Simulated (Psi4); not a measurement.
# H2S (hydrogen sulfide) at M06-L/aug-cc-pVTZ

What is the energy change on altering one bond length of H2S (hydrogen sulfide) at M06-L/aug-cc-pVTZ? 

The calculation is run with Psi4 1.11.

**What was measured.**

From NIST CCCBDB, for the gas: dipole moment 0.97 D.

The results are compared with them further down.

### 1 The structure to begin with

The species is H2S (3 atoms), meant as a singlet with charge 0. As SMILES, `S`. The coordinates come from a PBE0-D4/def2-TZVP relaxation.

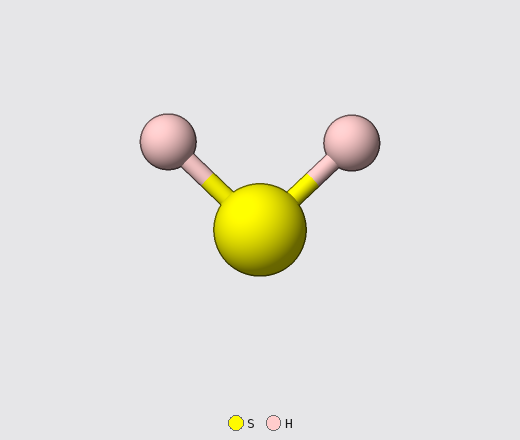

Viewed from a chosen angle; sulfur yellow, hydrogen pink.

### 2 A single-point energy at M06-L/aug-cc-pVTZ

File h2s.json:

```json
{
 "schema_name": "qcschema_input",
 "schema_version": 1,
 "molecule": {
  "schema_name": "qcschema_molecule",
  "schema_version": 2,
  "symbols": ["S", "H", "H"],
  "geometry": [0.93635929, -0.53025715, 0.4609042, 0.18500419, 1.88537975, 0.30689152, -1.12136348, -1.3551226, -0.76779572],
  "molecular_charge": 0,
  "molecular_multiplicity": 1,
  "fix_symmetry": "c1",
  "fix_com": true,
  "fix_orientation": true
 },
 "driver": "energy",
 "model": {
  "method": "m06-l",
  "basis": "aug-cc-pVTZ"
 },
 "keywords": {
  "reference": "rks",
  "puream": true,
  "e_convergence": 1e-09,
  "d_convergence": 1e-08,
  "scf_type": "pk",
  "dft_radial_points": 99,
  "dft_spherical_points": 590
 }
}
```

Run with:

```sh
$ psi4 --qcschema h2s.json -n 1 --memory 1600MB
```

stdout:

```text
[...]
  Running in c1 symmetry.
[...]
  Nuclear repulsion =   12.899079527231988
[...]
  Multiplicity = 1
[...]
  Nalpha       = 9
  Nbeta        = 9
[...]
    Number of basis functions: 96
[...]
   @RKS iter   1:  -399.35363690871998   -1.51959e-01   3.54114e-03 DIIS/ADIIS
[...]
   @RKS iter  11:  -399.40594827856989   -1.64846e-12   9.10441e-10 DIIS
[...]
    Orbital Energies [Eh]
    ---------------------
    Doubly Occupied:
       1A    -88.548290     2A     -7.899708     3A     -5.811131
       4A     -5.807458     5A     -5.800105     6A     -0.708020
       7A     -0.417061     8A     -0.341366     9A     -0.237281
[...]
  @RKS Final Energy:  -399.40594827856989
   => Energetics <=
    Nuclear Repulsion Energy =             12.8990795272319883
    One-Electron Energy =                -576.8268605845294132
    Two-Electron Energy =                 190.9368759258665591
    DFT Exchange-Correlation Energy =     -26.4150431471390128
    Empirical Dispersion Energy =           0.0000000000000000
    VV10 Nonlocal Energy =                  0.0000000000000000
    Total Energy =                       -399.4059482785698947
[...]
 Multipole Moments:
 ------------------------------------------------------------------------------------
     Multipole            Electronic (a.u.)      Nuclear  (a.u.)        Total (a.u.)
 ------------------------------------------------------------------------------------
 L = 1.  Multiply by 2.5417464519 to convert [e a0] to [Debye]
 Dipole X            :        -14.3623448           14.0453894           -0.3169555
 Dipole Y            :          8.1333597           -7.9538572            0.1795024
 Dipole Z            :         -7.0695768            6.9135630           -0.1560138
 Magnitude           :                                                    0.3962602
[...]
```

The result, in JSON:

```text
{
 "driver": "energy",
 "model": {
  "method": "m06-l",
  "basis": "aug-cc-pVTZ"
 },
 "success": true,
 "return_result": -399.4059482785699,
 "properties": {
  "calcinfo_nbasis": 96,
  "calcinfo_nmo": 96,
  "calcinfo_nalpha": 9,
  "calcinfo_nbeta": 9,
  "calcinfo_natom": 3,
  "nuclear_repulsion_energy": 12.899079527231988,
  "return_energy": -399.4059482785699,
  "scf_one_electron_energy": -576.8268605845294,
  "scf_two_electron_energy": 190.93687592586656,
  "scf_xc_energy": -26.415043147139013,
  "scf_dipole_moment": [-0.3169554818402709, 0.1795024020168725, -0.15601376494198682],
  "scf_total_energy": -399.4059482785699,
  "scf_iterations": 11
 }
}
```

Run time: 21 s. Hardware: 1 thread of Intel Xeon 6975P-C (Granite Rapids), shared host; peak memory 0.95 GiB.

### 3 The distorted shape: energy and forces at M06-L/aug-cc-pVTZ

File h2s.xyz:

```xyz
3
H2S
S      0.822132    -0.149665     0.438938
H      0.424532     1.128635     0.357438
H     -0.593400    -0.717100    -0.406300
```

File job.py:

```python
import psi4

psi4.set_memory(1600000000)
psi4.set_num_threads(1)
psi4.core.set_output_file('run.log', False)

with open('h2s.xyz') as f:
    atoms = ''.join(f.readlines()[2:])
molecule = psi4.geometry('0 1\n' + atoms + 'symmetry c1\nno_reorient\nno_com')

options = {'basis': 'aug-cc-pVTZ', 'puream': True, 'e_convergence': 1e-09, 'd_convergence': 1e-08, 'scf_type': 'pk', 'dft_radial_points': 99, 'dft_spherical_points': 590}
psi4.set_options(options)

result, w = psi4.gradient("M06-L", molecule=molecule, return_wfn=True)
psi4.oeprop(w, "DIPOLE", "MAYER_INDICES", "LOWDIN_CHARGES", title="M06-L")
print('gradient / Eh bohr^-1')
print(result.np.round(6))
print(f'energy = {w.energy():.10f} Eh')
```

Run with:

```sh
$ python job.py
```

run.log:

```text
[...]
  Running in c1 symmetry.
[...]
  Nuclear repulsion =   11.404936181767495
[...]
  Multiplicity = 1
[...]
  Nalpha       = 9
  Nbeta        = 9
[...]
    Number of basis functions: 96
[...]
   @RKS iter   1:  -399.29895023685037   -2.17128e-01   3.64472e-03 DIIS/ADIIS
[...]
   @RKS iter  11:  -399.36232126565432   -1.13687e-13   2.18397e-09 DIIS
[...]
    Orbital Energies [Eh]
    ---------------------
    Doubly Occupied:
       1A    -88.567272     2A     -7.913129     3A     -5.825545
       4A     -5.821574     5A     -5.813118     6A     -0.684140
       7A     -0.386833     8A     -0.330667     9A     -0.234473
[...]
  @RKS Final Energy:  -399.36232126565432
   => Energetics <=
    Nuclear Repulsion Energy =             11.4049361817674946
    One-Electron Energy =                -573.8058649931714399
    Two-Electron Energy =                 189.3536057724046486
    DFT Exchange-Correlation Energy =     -26.3149982266550744
    Empirical Dispersion Energy =           0.0000000000000000
    VV10 Nonlocal Energy =                  0.0000000000000000
    Total Energy =                       -399.3623212656543160
[...]
  -Total Gradient:
     Atom            X                  Y                   Z
    ------   -----------------  -----------------  -----------------
       1        0.064496965502     0.027620361453     0.038703731136
       2        0.001666974185     0.000555453101     0.000983148063
       3       -0.066143662337    -0.028167104537    -0.039674708181
[...]
 Multipole Moments:
 ------------------------------------------------------------------------------------
     Multipole            Electronic (a.u.)      Nuclear  (a.u.)        Total (a.u.)
 ------------------------------------------------------------------------------------
 L = 1.  Multiply by 2.5417464519 to convert [e a0] to [Debye]
 Dipole X            :        -24.8532079           24.5385548           -0.3146531
 Dipole Y            :          3.9263378           -3.7475253            0.1788124
 Dipole Z            :        -13.3340399           13.1792259           -0.1548140
 Magnitude           :                                                    0.3936341
[...]
```

Standard output:

```text
gradient / Eh bohr^-1
[[ 0.064497  0.02762   0.038704]
 [ 0.001667  0.000555  0.000983]
 [-0.066144 -0.028167 -0.039675]]
energy = -399.3623212657 Eh
```

It took 28 s on 1 thread of Intel Xeon 6975P-C (Granite Rapids), shared host; peak memory 0.96 GiB.

### 4 Results

Level: M06-L/aug-cc-pVTZ.

| quantity | value |
| --- | --- |
| first shape: total energy | -399.40595 Eh |
| first shape: dipole moment | 1.01 D |
| first shape: HOMO energy | -6.46 eV |
| first shape: LUMO energy | -0.33 eV |
| first shape: HOMO–LUMO gap | 6.13 eV |
| distorted shape: total energy | -399.36232 Eh |
| distorted shape: dipole moment | 1.00 D |
| distorted shape: HOMO energy | -6.38 eV |
| distorted shape: LUMO energy | -2.34 eV |
| distorted shape: HOMO–LUMO gap | 4.04 eV |
| distorted shape: largest force on an atom | 4.222 eV/Å |
| energy change with the S1–H3 bond stretched from 1.341 to 1.744 Å | 1.187 eV |

**Reading.** With the S1–H3 bond stretched from 1.341 to 1.744 Å the energy rises by 1.19 eV (115 kJ/mol). The first shape isn't relaxed at this level, so the change isn't measured from a minimum. Experiment gives 0.97 D for the dipole moment (NIST CCCBDB), so the computed value is 0.04 D (4 %) too high.
